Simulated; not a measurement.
# Relaxation around an O vacancy in SiO₂

An O vacancy in SiO₂, a crystal with space group P3₁21: neutral, in a supercell of 35 atoms. The atoms were relaxed with r²SCAN.

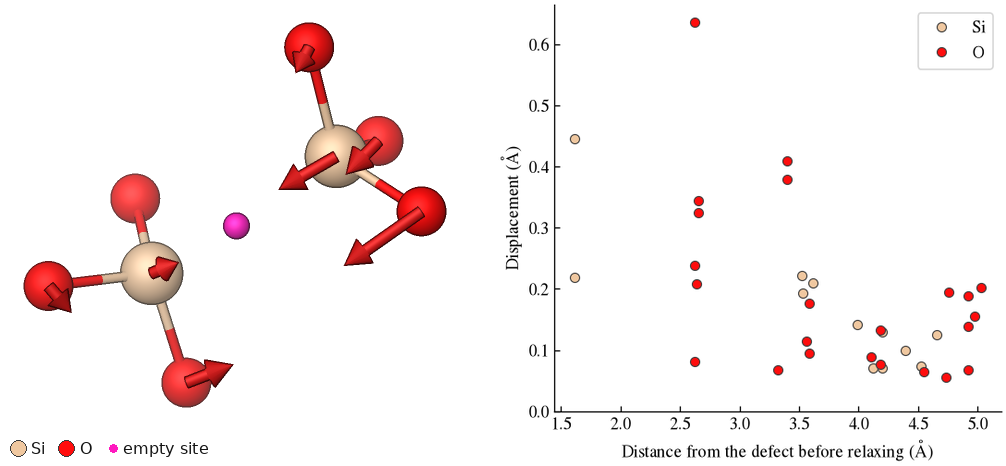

Left: the surroundings of the defect before relaxing, with arrows 2 times as long as the displacements. Right: how far each atom moves.

The nearest neighbours of the empty site are two Si. Their distance from it shrinks from 1.61 to 1.29 Å on average. They don't all do so alike: afterwards they lie between 1.17 and 1.40 Å away. The largest displacement is 0.64 Å; beyond 3.7 Å, half the shortest distance between a defect and its periodic image, no atom moves by more than 0.21 Å.

The run (relaxation of atoms, r2SCAN, Si12O23, 35 atoms, k-mesh 1×1×1, cutoff 500 eV) took 35 s on 4 threads of Arm Neoverse V1, shared host.
